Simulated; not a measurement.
# Li interstitial in BP: how the atoms around it move

A Li interstitial in BP, a crystal with space group F4̄3m: neutral, in a supercell of 55 atoms whose total spin moment was set to 1 μB. The atoms were relaxed with r²SCAN.

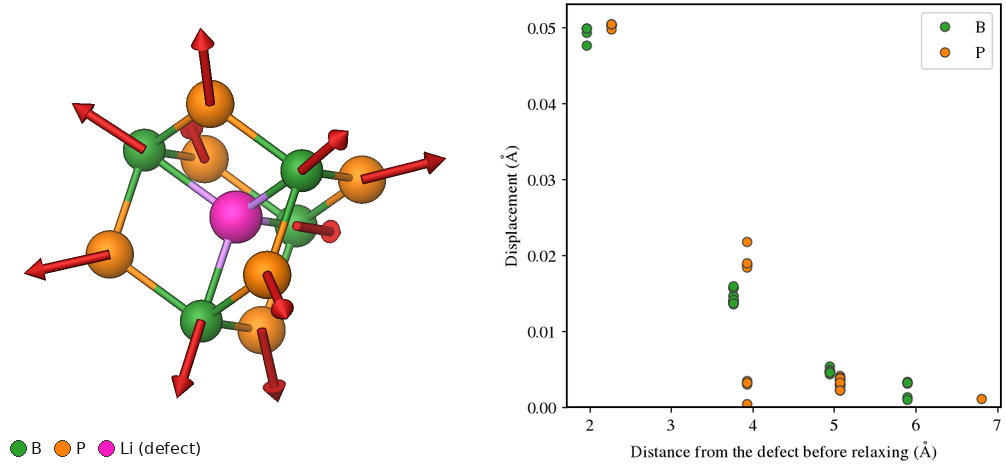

Left: the surroundings of the defect before relaxing, with arrows 30 times as long as the displacements. Right: how far each other atom moves.

The nearest neighbours of the Li atom are four B. Their distance from it grows from 1.96 to 2.01 Å on average. The largest displacement of another atom is 0.05 Å; beyond 4.8 Å, half the shortest distance between a defect and its periodic image, no atom moves by more than 0.01 Å.

Cost of the run (relaxation of atoms, r2SCAN, spin-polarised, LiB27P27, 55 atoms, k-mesh 2×2×2, cutoff 500 eV): 7.1 min of wall time on 4 threads of Arm Neoverse V1, shared host.
